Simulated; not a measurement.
# Single-point calculation of Cd₂Hg

System: Cd₂Hg (I4/mmm, 3 atoms in the cell).
Method: DFT, PBE, plane waves, PAW, spin-orbit coupling.

The structure derives from a Materials Project entry. Figures and captions count atoms from 1; the log counts them from 0 in places.

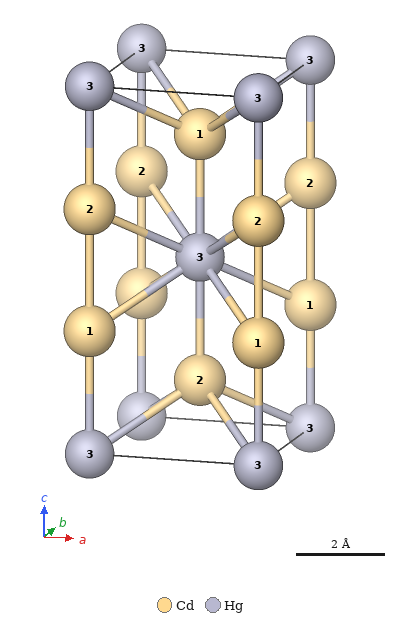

Figure 1. The input geometry (ball-and-stick view of the cell 2 times as large as that of the calculation, set on its symmetry axes, seen slightly off an axis; atoms are numbered from 1 in the order of the input). An atom can appear more than once, as a periodic image.

Results in brief

```csv
quantity,value
outcome,converged
space group (tolerance 0.01 Å),I4/mmm (139)
electrons treated,60
free energy,−30368.3761 eV
Fermi energy,14.022 eV
net moment of the cell,0.00 μB
integrated absolute moment,0.00 μB
pressure,1.32 GPa
largest force (length of the vector),0.068 eV/Å
hardware,"4 threads of Arm Neoverse N1, 24 GiB of memory available, shared host"
wall time,48 s (CPU time 3.1 min)
peak memory,1.1 GiB
```

Remarks

Settings chosen away from the usual ones: scf.convergence.dr2_threshold = 0.0001, kpoints.mp_grid.shift = [0.5, 0.5, 0.5]. These settings are looser than, or depart from, a standard set-up, so the numbers are not reference values for this system. The program warns: the SCF threshold is loose for the printed forces; the SCF threshold is looser than advised for the printed stress.

The input
```yaml
crystal:
  lattice:
    - [-2.0090239465, 2.0090239465, 4.2908670921]
    - [2.0090239465, -2.0090239465, 4.2908670921]
    - [2.0090239465, 2.0090239465, -4.2908670921]
  atoms:
    - { symbol: Cd, position: [0.33421011, 0.33421011, 0.0] }
    - { symbol: Cd, position: [0.66578989, 0.66578989, 0.0] }
    - { symbol: Hg, position: [0.0, 0.0, 0.0] }
basis:
  ecutwfc: 420
  ecutrho_ratio: 4
kpoints:
  mp_grid: { grid: [10, 10, 10], shift: [0.5, 0.5, 0.5] }
hamiltonian:
  xc: pbe
scf:
  occupations: { method: gaussian, width: 0.05 }
  convergence: { dr2_threshold: 0.0001 }
output:
  forces: true
  stress: true
  write_density: true
  write_potential: true
  elf: true
  volumetric_format: npy
magnetization:
  noncollinear: true
  spin_orbit: true
```

Run as:
```bash
dft run input.yaml --threads 4 --pin off --max-ram 9216MiB --backend cpu --events-out ev --progress --plain --runs-dir out
```

The program's output
```
Warning: scf.convergence.dr2_threshold = 1e-4 eV is looser than this run's default, which is 1e-7 eV or tighter. The error in the forces grows as the threshold's square root, so leave the key out unless less accurate forces are enough
Warning: output.stress: scf.convergence.dr2_threshold = 1e-4 eV is looser than the 3e-10 eV advised for a printed stress (1e-10 eV for each atom of the cell: 3). What an SCF threshold leaves in a stress goes as its square root, and in the free energy as the threshold itself, and one threshold admits the most on a small cell: of the crystals measured, under no hybrid functional and no lock of the moments, on runs that ended without the residual-converged pass, on stresses that held no estimate of that error, the worst erred by over 100 MPa in a component at 1e-7 eV an atom and by under 5 at 1e-10. Set scf.convergence.dr2_threshold to 3e-10 eV or tighter. The threshold is an SCF's pass mark: one that does not reach it within its budget of iterations ends unconverged, or closes short of it on a stop that the run arms, and scf.convergence.dr2_threshold's page says what that costs each kind of run
Engine: dft, aarch64-unknown-linux-gnu
Pseudopotentials: kind: paw_fr
Pseudopotential: Cd, paw_fr, valence charge 20, recommended cutoff 420 eV (normal), Cd.paw#standard-fr
Pseudopotential: Hg, paw_fr, valence charge 20, recommended cutoff 420 eV (normal), Hg.paw#standard-fr
Functional definition: PBE
  parameter kappa = 0.804
  parameter beta = 0.06672455060314922
  exchange = pbe_x(kappa = kappa, mu = beta*pi^2/3)
  correlation = pbe_c(beta = beta)
non-collinear run that drives no moment, with spin-orbit: no starting moment large enough to seed its density (crystal.atoms[].spin), no starting occupations that ask for one, no magnetisation constraint and no magnetic field, so the semilocal B_xc is pinned to zero
Crystal: 3 atoms, lattice volume = 69.275 Å³
Basis set: ecut = 420 eV, 1355 PW (Γ), exchange–correlation on 72×72×72 points (8 copies of the dense FFT grid, shifted against one another)
Bands: 72, of which v1, the nominal top of the filled ones, is band 60 counted from 1 (59 counted from 0)
Symmetry: 16 space group operations + 16 with time reversal
Magnetic group: BNS 139.532 (UNI 1192), of the structure as read, at distance tolerance 4.1e-5 Å
k-points: 99 of 1000
Projection manifold: j_resolved (fully-relativistic pseudo-atomic orbitals)
Non-local potential: Cd, projectors of the file, l = 0: 3, l = 1: 4, l = 2: 4, l = 3: 2
Non-local potential: Hg, projectors of the file, l = 0: 3, l = 1: 4, l = 2: 4, l = 3: 2
PAW form: soft (Blöchl's): semilocal exchange-correlation on the pseudo side does not see the compensation charge
PAW one-centre angular grid: Cd, 590 points (default); XC on 64 Gauss nodes
PAW one-centre angular grid: Hg, 590 points (default); XC on 64 Gauss nodes
Initial density: superposition of atomic densities (chi_scale 0.1, normalization cell, long waves kept (reshape's long-wave potential 0.00 eV rms))
Initial wavefunctions: pseudopotential atomic-orbital guess
Functional: x = pbe(κ = 0.804, μ = 0.2195149727645171), c = pbe(β = 0.06672455060314922)
SCF iter   1: F=—  HF=-30369.172625 eV  |F-HF|=—  |Δ(HF+E_count)|=         —  Δρ=5.21e-2  dr2=2.91e0  dr2_m=0.00e0 (ungated)  ethr=3.10e-3  |M|=0.00e0 ∫|m|=0.00e0 μB  |m|>n=0.0e0 m-floor=0.0e0 τ_xc=0.0e0  β_m=0.30  ⟨swp⟩=7.6  Hψ=16120  notcnv=0  defer=80
preconditioner: auto → Kerker (q_TF=auto, 2.664 Å⁻¹)  [metal: Δε(μ)=0.043 eV  Ē_g=12.015 eV  σ=0.050 eV  W_gap=0.43  n_scr=22 (ndim 8)  ℏωp=26.8 eV  f_vac=0.000  D(μ)=0.74/eV (n_scr^D=0)]
spin=Noncollinear: Kerker preconditioning applied to the charge; magnetization (m_x, m_y, m_z) channels mix plain (no charge-response kernel on spin).
SCF iter   2: F=—  HF=-30368.727959 eV  |F-HF|=—  |Δ(HF+E_count)|=   4.45e-1  Δρ=3.32e-2  dr2=1.32e0  dr2_m=0.00e0 (ungated)  ethr=3.10e-3  |M|=0.00e0 ∫|m|=0.00e0 μB  |m|>n=0.0e0 m-floor=0.0e0 τ_xc=0.0e0  β_m=0.56  ⟨swp⟩=2.0  Hψ=4439  notcnv=0  defer=598
SCF iter   3: F=—  HF=-30368.378663 eV  |F-HF|=—  |Δ(HF+E_count)|=   3.49e-1  Δρ=8.45e-3  dr2=5.33e-2  dr2_m=0.00e0 (ungated)  ethr=2.20e-3  |M|=0.00e0 ∫|m|=0.00e0 μB  |m|>n=0.0e0 m-floor=0.0e0 τ_xc=0.0e0  β_m=0.78  ⟨swp⟩=2.3  Hψ=4396  notcnv=0  defer=610
SCF iter   4: F=—  HF=-30368.376923 eV  |F-HF|=—  |Δ(HF+E_count)|=   1.74e-3  Δρ=2.22e-3  dr2=4.17e-3  dr2_m=0.00e0 (ungated)  ethr=8.89e-5  |M|=0.00e0 ∫|m|=0.00e0 μB  |m|>n=0.0e0 m-floor=0.0e0 τ_xc=0.0e0  β_m=0.79  ⟨swp⟩=2.1  Hψ=7132  notcnv=0  defer=612
SCF iter   5: F=—  HF=-30368.376135 eV  |F-HF|=—  |Δ(HF+E_count)|=   7.89e-4  Δρ=7.27e-4  dr2=6.00e-4  dr2_m=0.00e0 (ungated)  ethr=6.95e-6  |M|=0.00e0 ∫|m|=0.00e0 μB  |m|>n=0.0e0 m-floor=0.0e0 τ_xc=0.0e0  β_m=0.89  ⟨swp⟩=2.1  Hψ=5241  notcnv=0  defer=612
SCF iter   6: F=-30368.376139 eV  HF=-30368.376161 eV  |F-HF|=2.20e-5  |Δ(HF+E_count)|=   2.61e-5  Δρ=2.72e-4  dr2=9.11e-5  dr2_m=0.00e0 (ungated)  ethr=1.67e-7  |M|=0.00e0 ∫|m|=0.00e0 μB  |m|>n=0.0e0 m-floor=0.0e0 τ_xc=0.0e0  ⟨swp⟩=13.9  Hψ=29264  notcnv=0
SCF 1 converged in 6 iterations: F = -30368.376139 eV  dr2 = 9.11e-5
  greatest PAW one-centre occupation: 1.000 electrons in one spin orbital (limit 2), on the Hg atom at site 2 (counted from 0), in its partial waves of l = 0
```

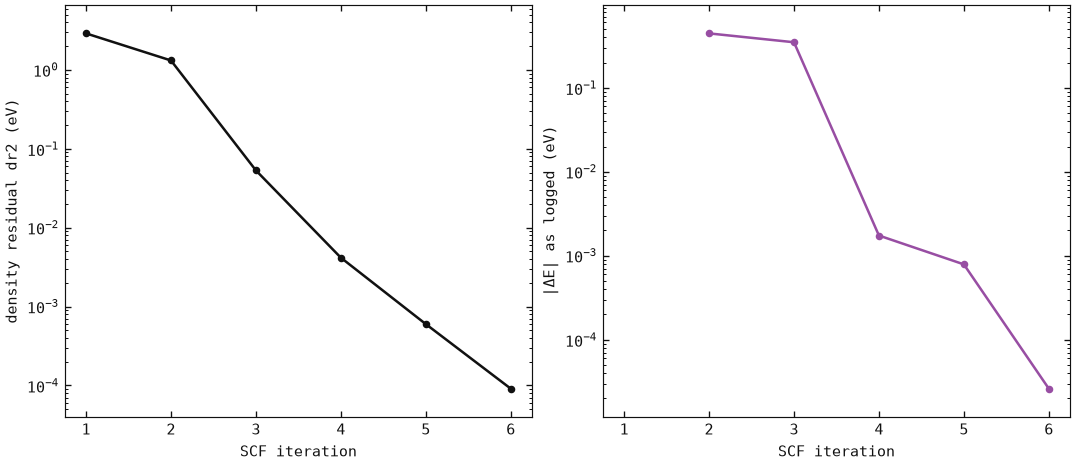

Figure 2. Convergence of the self-consistent field: density residual dr2 and size of the energy change against the SCF iteration. The residual falls at every step.

```
SCF converged after 6 iterations
Magnetization: |M| = 0.0000 μB,  M = (+0.0000, +0.0000, +0.0000) μB
Absolute magnetization: 0.0000 μB (∫|m|)
  site 0: m = (+0.0000, +0.0000, +0.0000) μB, |m| = 0.0000 μB  (R = 1.17 Å)
  site 1: m = (+0.0000, +0.0000, +0.0000) μB, |m| = 0.0000 μB  (R = 1.17 Å)
  site 2: m = (+0.0000, +0.0000, +0.0000) μB, |m| = 0.0000 μB  (R = 1.18 Å)
Free energy (F): -30368.376139 eV
Harris-Foulkes:  -30368.376161 eV  (|F-HF|=2.20e-5)
Internal energy: -30368.375179 eV  (E = F + TS)
E sigma→0 (E₀):  -30368.375659 eV
Entropy (-TS):   -0.000960 eV (-0.320 meV/atom)
Fermi energy:    14.022432 eV
--- Per-component energies (eV) ---
  E_band       = -1223.962257
  E_kinetic    = 1614.272386
  E_local      = -8624.431711  (includes V_loc(G=0)·N_el)
  E_nonlocal   = 116.399028
  E_hartree    = 3943.365688
  E_xc         = -575.761523
  E_vxc        = -708.101918  (∫ρ·V_xc dr)
  E_paw        = -18141.231562  (= ΣΔE_a)
  E_vpaw       = -1509.017476  (= ΣTr[D̂ρ^β])
  E_aug_tail   = 0.000875  (compensation charges beyond the density's cutoff)
  E_ewald      = -8700.988361
  E_smearing   = -0.000960  (= −TS)
  E_closure    = 0.000000  (closes the sum)
  Σ components = -30368.376139   (vs F -30368.376139, Δ=0.00e0)
--- Forces (eV/Å), atoms counted from 1 ---
  atom   1  Cd     0.00000000    -0.00000000    -0.06776091
  atom   2  Cd     0.00000000     0.00000000     0.06776091
  atom   3  Hg    -0.00000000     0.00000000     0.00000000
  max |Σ_I F_I| component: 1.39e-17 eV/Å
--- Stress (GPa, compression-positive) ---
        0.589184       0.000000       0.000000
        0.000000       0.589184      -0.000000
        0.000000      -0.000000       2.774232
  P = ⅓ Tr σ = 1.3175 GPa (13.175 kbar)
--- Band table (eV; the first three rows and the last of 99) ---
  k-point 0: bands = ["-100.9565", "-100.9565", "-88.7751", "-88.7751", "-88.7718", "-88.7718", "-63.0253", "-63.0253", "-53.8848", "-53.8848", "-53.8726", "-53.8726", "-48.0684", "-48.0684", "-48.0592", "-48.0592", "-48.0513", "-48.0513", "-48.0393", "-48.0393", "-44.7591", "-44.7591", "-44.7273", "-44.7273", "4.6174", "4.6174", "4.7254", "4.7254", "4.7997", "4.7997", "4.8247", "4.8247", "5.2000", "5.2000", "5.2582", "5.2582", "5.4433", "5.4433", "5.5012", "5.5012", "5.6391", "5.6391", "5.6817", "5.6817", "5.8112", "5.8112", "5.9659", "5.9659", "6.2136", "6.2136", "7.4878", "7.4878", "7.6835", "7.6835", "7.8459", "7.8459", "14.6471", "14.6471", "15.5418", "15.5418", "16.3273", "16.3273", "16.8805", "16.8805", "17.2934", "17.2934", "18.2999", "18.2999", "20.0334", "20.0334", "20.9019", "20.9019"]
  k-point 1: bands = ["-100.9565", "-100.9565", "-88.7749", "-88.7749", "-88.7720", "-88.7720", "-63.0253", "-63.0253", "-53.8841", "-53.8841", "-53.8734", "-53.8734", "-48.0679", "-48.0679", "-48.0578", "-48.0578", "-48.0528", "-48.0528", "-48.0398", "-48.0398", "-44.7592", "-44.7592", "-44.7275", "-44.7275", "4.5550", "4.5550", "4.7216", "4.7216", "4.7854", "4.7854", "4.8327", "4.8327", "5.0924", "5.0924", "5.2515", "5.2515", "5.4796", "5.4796", "5.5328", "5.5328", "5.6525", "5.6525", "5.8402", "5.8402", "5.9818", "5.9818", "6.2439", "6.2439", "6.3634", "6.3634", "7.5386", "7.5386", "7.7342", "7.7342", "7.8358", "7.8358", "13.9204", "13.9204", "14.8785", "14.8785", "15.6447", "15.6447", "16.1051", "16.1051", "17.0966", "17.0966", "17.3739", "17.3739", "19.7092", "19.7092", "22.5252", "22.5252"]
  k-point 2: bands = ["-100.9565", "-100.9565", "-88.7747", "-88.7747", "-88.7722", "-88.7722", "-63.0253", "-63.0253", "-53.8832", "-53.8832", "-53.8744", "-53.8744", "-48.0674", "-48.0674", "-48.0559", "-48.0559", "-48.0549", "-48.0549", "-48.0405", "-48.0405", "-44.7593", "-44.7593", "-44.7278", "-44.7278", "4.4920", "4.4920", "4.6911", "4.6911", "4.8033", "4.8033", "4.8317", "4.8317", "5.0422", "5.0422", "5.2948", "5.2948", "5.5264", "5.5264", "5.5611", "5.5611", "5.6337", "5.6337", "5.8745", "5.8745", "5.9709", "5.9709", "6.2583", "6.2583", "7.2776", "7.2776", "7.5202", "7.5202", "7.7903", "7.7903", "8.0052", "8.0052", "12.9848", "12.9848", "13.9515", "13.9515", "15.0870", "15.0870", "16.1378", "16.1378", "16.4460", "16.4460", "16.8437", "16.8437", "18.3962", "18.3962", "23.5852", "23.5852"]
  k-point 98: bands = ["-100.9565", "-100.9565", "-88.7739", "-88.7739", "-88.7730", "-88.7730", "-63.0253", "-63.0253", "-53.8792", "-53.8792", "-53.8781", "-53.8781", "-48.0630", "-48.0630", "-48.0611", "-48.0611", "-48.0485", "-48.0485", "-48.0454", "-48.0454", "-44.7593", "-44.7593", "-44.7272", "-44.7272", "4.3051", "4.3051", "4.7020", "4.7020", "4.7627", "4.7627", "4.7702", "4.7702", "5.1540", "5.1540", "5.2195", "5.2195", "5.4369", "5.4369", "5.6932", "5.6932", "5.7437", "5.7437", "5.8238", "5.8238", "6.2233", "6.2233", "6.2761", "6.2761", "7.2459", "7.2459", "7.7581", "7.7581", "7.9054", "7.9054", "8.1484", "8.1484", "8.3397", "8.3397", "13.9473", "13.9473", "15.4065", "15.4065", "17.1831", "17.1831", "21.0290", "21.0290", "23.0083", "23.0083", "23.4872", "23.4872", "24.4127", "24.4127"]
```

File rho_z.tsv
```
# z_ang	rho[e/angstrom^3]	m_x[e/angstrom^3]	m_y[e/angstrom^3]	m_z[e/angstrom^3]	m_norm[e/angstrom^3]
# format = dft-planar-average/11
# lattice	-2.009023947	2.009023947	4.290867092
# lattice	2.009023947	-2.009023947	4.290867092
# lattice	2.009023947	2.009023947	-4.290867092
# sites	3
# site	48	0.000000000	0.000000000	2.868102326
# site	48	0.000000000	0.000000000	5.713631859
# site	80	0.000000000	0.000000000	0.000000000
0.000000	2.465969e0	0.000000e0	0.000000e0	0.000000e0	0.000000e0
0.142951	2.410026e0	0.000000e0	0.000000e0	0.000000e0	0.000000e0
0.285903	2.250398e0	0.000000e0	0.000000e0	0.000000e0	0.000000e0
0.428854	2.009455e0	0.000000e0	0.000000e0	0.000000e0	0.000000e0
0.571806	1.718182e0	0.000000e0	0.000000e0	0.000000e0	0.000000e0
0.714757	1.409624e0	0.000000e0	0.000000e0	0.000000e0	0.000000e0
0.857708	1.113105e0	0.000000e0	0.000000e0	0.000000e0	0.000000e0
1.000660	8.502081e-1	0.000000e0	0.000000e0	0.000000e0	0.000000e0
1.143611	6.331245e-1	0.000000e0	0.000000e0	0.000000e0	0.000000e0
1.286563	4.652749e-1	0.000000e0	0.000000e0	0.000000e0	0.000000e0
1.429514	3.432427e-1	0.000000e0	0.000000e0	0.000000e0	0.000000e0
1.572465	2.590729e-1	0.000000e0	0.000000e0	0.000000e0	0.000000e0
1.715417	2.028016e-1	0.000000e0	0.000000e0	0.000000e0	0.000000e0
1.858368	1.651372e-1	0.000000e0	0.000000e0	0.000000e0	0.000000e0
2.001320	1.394101e-1	0.000000e0	0.000000e0	0.000000e0	0.000000e0
2.144271	1.218603e-1	0.000000e0	0.000000e0	0.000000e0	0.000000e0
2.287222	1.105799e-1	0.000000e0	0.000000e0	0.000000e0	0.000000e0
2.430174	1.043831e-1	0.000000e0	0.000000e0	0.000000e0	0.000000e0
2.573125	1.024271e-1	0.000000e0	0.000000e0	0.000000e0	0.000000e0
2.716077	1.043831e-1	0.000000e0	0.000000e0	0.000000e0	0.000000e0
2.859028	1.105799e-1	0.000000e0	0.000000e0	0.000000e0	0.000000e0
3.001979	1.218603e-1	0.000000e0	0.000000e0	0.000000e0	0.000000e0
3.144931	1.394101e-1	0.000000e0	0.000000e0	0.000000e0	0.000000e0
3.287882	1.651372e-1	0.000000e0	0.000000e0	0.000000e0	0.000000e0
3.430834	2.028016e-1	0.000000e0	0.000000e0	0.000000e0	0.000000e0
3.573785	2.590729e-1	0.000000e0	0.000000e0	0.000000e0	0.000000e0
3.716737	3.432427e-1	0.000000e0	0.000000e0	0.000000e0	0.000000e0
3.859688	4.652749e-1	0.000000e0	0.000000e0	0.000000e0	0.000000e0
4.002639	6.331245e-1	0.000000e0	0.000000e0	0.000000e0	0.000000e0
4.145591	8.502081e-1	0.000000e0	0.000000e0	0.000000e0	0.000000e0
4.288542	1.113105e0	0.000000e0	0.000000e0	0.000000e0	0.000000e0
4.431494	1.409624e0	0.000000e0	0.000000e0	0.000000e0	0.000000e0
4.574445	1.718182e0	0.000000e0	0.000000e0	0.000000e0	0.000000e0
4.717396	2.009455e0	0.000000e0	0.000000e0	0.000000e0	0.000000e0
4.860348	2.250398e0	0.000000e0	0.000000e0	0.000000e0	0.000000e0
5.003299	2.410026e0	0.000000e0	0.000000e0	0.000000e0	0.000000e0
```

File v_z.tsv
```
# z_ang	v_es[eV]	v_tot[eV]	b_x[eV]	b_y[eV]	b_z[eV]
# format = dft-planar-average/11
# xc	pbe
# density_cutoff_ev	1680
# datasets	Cd=:simpson_from_first_knot:soft	Hg=:simpson_from_first_knot:soft
# lattice	-2.009023947	2.009023947	4.290867092
# lattice	2.009023947	-2.009023947	4.290867092
# lattice	2.009023947	2.009023947	-4.290867092
# sites	3
# site	48	0.000000000	0.000000000	2.868102326
# site	48	0.000000000	0.000000000	5.713631859
# site	80	0.000000000	0.000000000	0.000000000
0.000000	2.153444e0	-1.215238e1	0.000000e0	0.000000e0	0.000000e0
0.142951	2.257250e0	-1.198631e1	0.000000e0	0.000000e0	0.000000e0
0.285903	2.565172e0	-1.149441e1	0.000000e0	0.000000e0	0.000000e0
0.428854	3.068033e0	-1.069466e1	0.000000e0	0.000000e0	0.000000e0
0.571806	3.754009e0	-9.613335e0	0.000000e0	0.000000e0	0.000000e0
0.714757	4.611546e0	-8.279349e0	0.000000e0	0.000000e0	0.000000e0
0.857708	5.629520e0	-6.721208e0	0.000000e0	0.000000e0	0.000000e0
1.000660	6.793472e0	-4.969774e0	0.000000e0	0.000000e0	0.000000e0
1.143611	8.078379e0	-3.066117e0	0.000000e0	0.000000e0	0.000000e0
1.286563	9.440832e0	-1.071134e0	0.000000e0	0.000000e0	0.000000e0
1.429514	1.081429e1	9.267673e-1	0.000000e0	0.000000e0	0.000000e0
1.572465	1.211264e1	2.814193e0	0.000000e0	0.000000e0	0.000000e0
1.715417	1.324597e1	4.472965e0	0.000000e0	0.000000e0	0.000000e0
1.858368	1.414843e1	5.814850e0	0.000000e0	0.000000e0	0.000000e0
2.001320	1.480568e1	6.812022e0	0.000000e0	0.000000e0	0.000000e0
2.144271	1.525811e1	7.500352e0	0.000000e0	0.000000e0	0.000000e0
2.287222	1.555958e1	7.941164e0	0.000000e0	0.000000e0	0.000000e0
2.430174	1.573559e1	8.181953e0	0.000000e0	0.000000e0	0.000000e0
2.573125	1.579344e1	8.257189e0	0.000000e0	0.000000e0	0.000000e0
2.716077	1.573559e1	8.181953e0	0.000000e0	0.000000e0	0.000000e0
2.859028	1.555958e1	7.941164e0	0.000000e0	0.000000e0	0.000000e0
3.001979	1.525811e1	7.500352e0	0.000000e0	0.000000e0	0.000000e0
3.144931	1.480568e1	6.812022e0	0.000000e0	0.000000e0	0.000000e0
3.287882	1.414843e1	5.814850e0	0.000000e0	0.000000e0	0.000000e0
3.430834	1.324597e1	4.472965e0	0.000000e0	0.000000e0	0.000000e0
3.573785	1.211264e1	2.814193e0	0.000000e0	0.000000e0	0.000000e0
3.716737	1.081429e1	9.267673e-1	0.000000e0	0.000000e0	0.000000e0
3.859688	9.440832e0	-1.071134e0	0.000000e0	0.000000e0	0.000000e0
4.002639	8.078379e0	-3.066117e0	0.000000e0	0.000000e0	0.000000e0
4.145591	6.793472e0	-4.969774e0	0.000000e0	0.000000e0	0.000000e0
4.288542	5.629520e0	-6.721208e0	0.000000e0	0.000000e0	0.000000e0
4.431494	4.611546e0	-8.279349e0	0.000000e0	0.000000e0	0.000000e0
4.574445	3.754009e0	-9.613335e0	0.000000e0	0.000000e0	0.000000e0
4.717396	3.068033e0	-1.069466e1	0.000000e0	0.000000e0	0.000000e0
4.860348	2.565172e0	-1.149441e1	0.000000e0	0.000000e0	0.000000e0
5.003299	2.257250e0	-1.198631e1	0.000000e0	0.000000e0	0.000000e0
```
